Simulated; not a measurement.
## YAg$_{3}$Cl$_{6}$: an electron-density study

Space group R-3; the calculation finds a residual pressure of about −4 GPa at this fixed cell. The cell comes from a database of computed structures, not from a measurement.

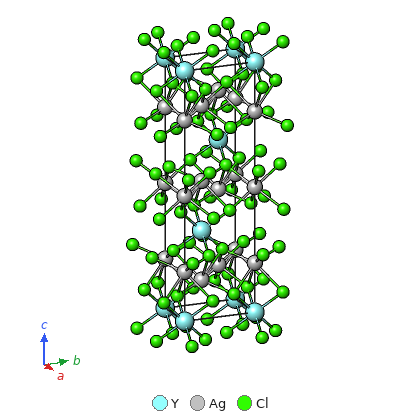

The conventional cell.

```cif
data_structure
_symmetry_space_group_name_H-M 'P 1'
_symmetry_Int_Tables_number 1
_cell_length_a 6.8843
_cell_length_b 6.8843
_cell_length_c 18.4575
_cell_angle_alpha 90.000
_cell_angle_beta 90.000
_cell_angle_gamma 120.000
_cell_volume 757.56
loop_
_atom_site_label
_atom_site_type_symbol
_atom_site_fract_x
_atom_site_fract_y
_atom_site_fract_z
_atom_site_occupancy
Y1 Y 0.66667 0.33333 0.33333 1
Y2 Y 0.33333 0.66667 0.66667 1
Y3 Y 0.00000 0.00000 0.00000 1
Ag1 Ag 0.00000 0.00000 0.80264 1
Ag2 Ag 0.66667 0.33333 0.13597 1
Ag3 Ag 0.33333 0.66667 0.46930 1
Ag4 Ag 0.66667 0.33333 0.83333 1
Ag5 Ag 0.00000 0.00000 0.50000 1
Ag6 Ag 0.33333 0.66667 0.16667 1
Ag7 Ag 0.66667 0.33333 0.53070 1
Ag8 Ag 0.33333 0.66667 0.86403 1
Ag9 Ag 0.00000 0.00000 0.19736 1
Cl1 Cl 0.98307 0.30080 0.91502 1
Cl2 Cl 0.64974 0.63413 0.24836 1
Cl3 Cl 0.31640 0.96747 0.58169 1
Cl4 Cl 0.69920 0.68227 0.91502 1
Cl5 Cl 0.36587 0.01560 0.24836 1
Cl6 Cl 0.03253 0.34894 0.58169 1
Cl7 Cl 0.31773 0.01693 0.91502 1
Cl8 Cl 0.98440 0.35026 0.24836 1
Cl9 Cl 0.65106 0.68360 0.58169 1
Cl10 Cl 0.34894 0.31640 0.41831 1
Cl11 Cl 0.01560 0.64974 0.75164 1
Cl12 Cl 0.68227 0.98307 0.08498 1
Cl13 Cl 0.96747 0.65106 0.41831 1
Cl14 Cl 0.63413 0.98440 0.75164 1
Cl15 Cl 0.30080 0.31773 0.08498 1
Cl16 Cl 0.68360 0.03253 0.41831 1
Cl17 Cl 0.35026 0.36587 0.75164 1
Cl18 Cl 0.01693 0.69920 0.08498 1
```

The calculation used an electronic-structure code, DFT LDA, scalar-relativistic, plane waves, PAW.

Core electrons are frozen (PAW), so the maps are meaningful between the atoms, not at the nuclei.

### 1. Bonding charge

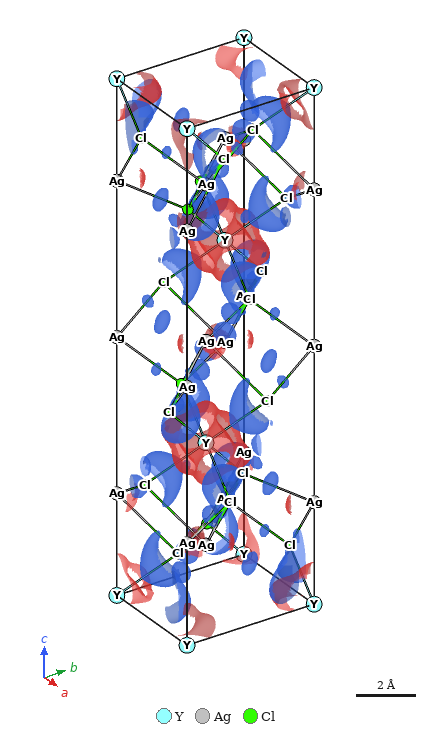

Bonding charge density, ρ(crystal) − Σ ρ(neutral atoms): blue surfaces at +0.03 and red ones at −0.03 e/Å³, in the conventional cell seen slightly off an axis (the regions close to the nuclei are left out). Cores are masked to 1.0 Å (Y), 0.9 Å (Ag) and 0.7 Å (Cl).

> Describe the bonding charge.

Ag–Cl (2.64 Å): Δρ is +0.02 e/Å³ at the midpoint.
Cl–Y (2.65 Å): Δρ is +0.06 e/Å³ at the midpoint.
Over the whole cell, outside the masked cores, the largest gain, 0.1 e/Å³, lies 1.0 Å from a chlorine nucleus, and the largest loss lies at the edge of the masked core of Y.
In all about 0.13 e an atom is rearranged against the free atoms.
Bader charges: Y +2.05, Ag +0.55 and Cl −0.61 e.

### 2. States by energy

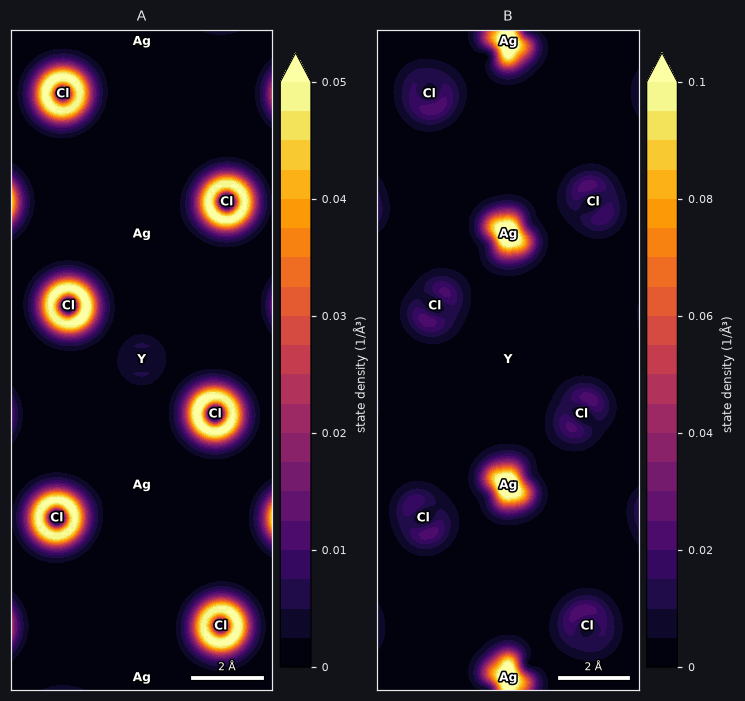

YAg$_{3}$Cl$_{6}$: densities of the states in two energy windows, on the (100) plane of the conventional cell.

> The windows, about the valence-band maximum, are −14.4 to −13.7 eV and −2.9 to −1.4 eV. Which panel shows which?

Panel A: −14.4 to −13.7 eV, a separate group of bands (semicore or deep states), mainly Cl 3s (90 %).
Panel B: −2.9 to −1.4 eV, the middle third of the upper valence band, mainly Ag 4d (50 %) and Cl 3p (45 %).
The characters are Löwdin shares on a minimal set of atomic orbitals.

### 3. Taking out a sublattice

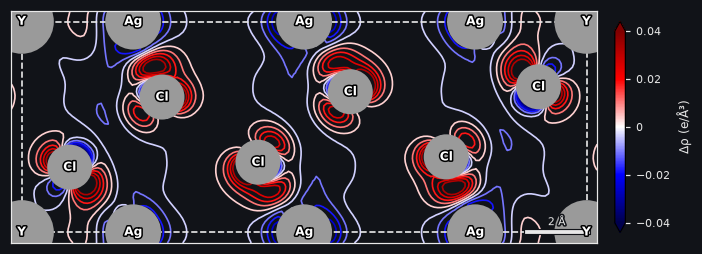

Density of the crystal less the densities of its Ag sublattice and of the rest (Y and Cl), each computed alone with the atoms in place (the rest with spin, the Ag sublattice without): a map on the (11̄0) plane of the conventional cell, with grey discs over the atomic cores. Cores are masked to 1.0 Å (Y), 0.9 Å (Ag) and 0.7 Å (Cl).

> How does charge move when the Ag sublattice is put in?

Over the whole cell, outside the masked cores, the largest gain lies at the edge of the masked core of Cl, and the largest loss lies at the edge of the masked core of Cl.
About 0.3 e is rearranged for each Ag atom.
By Bader's partition Ag carries +0.55 e, so it gives electrons to the rest.

> What is E(crystal) − E(Ag sublattice) − E(rest) for each Ag atom?

E(crystal) − E(Ag sublattice) − E(rest) is −4.9 eV for each Ag atom (negative: bound). The references are the frozen sublattices, not the elements, so this isn't a formation energy. A moment in a sublattice run without spin would make it less negative.

### 4. Putting it together

Charge passes from Y (Pauling electronegativity 1.22, the largest loss an atom) to Cl (3.16, the largest gain), the direction that the scale predicts; the Bader charges fall short of whole formal charges, as they usually do.

Run times: 88 s (base cell), 62 s (state densities), 100 s (the rest) and 22 s (sublattice Ag), on 2 threads of Arm Neoverse N1 (shared host).
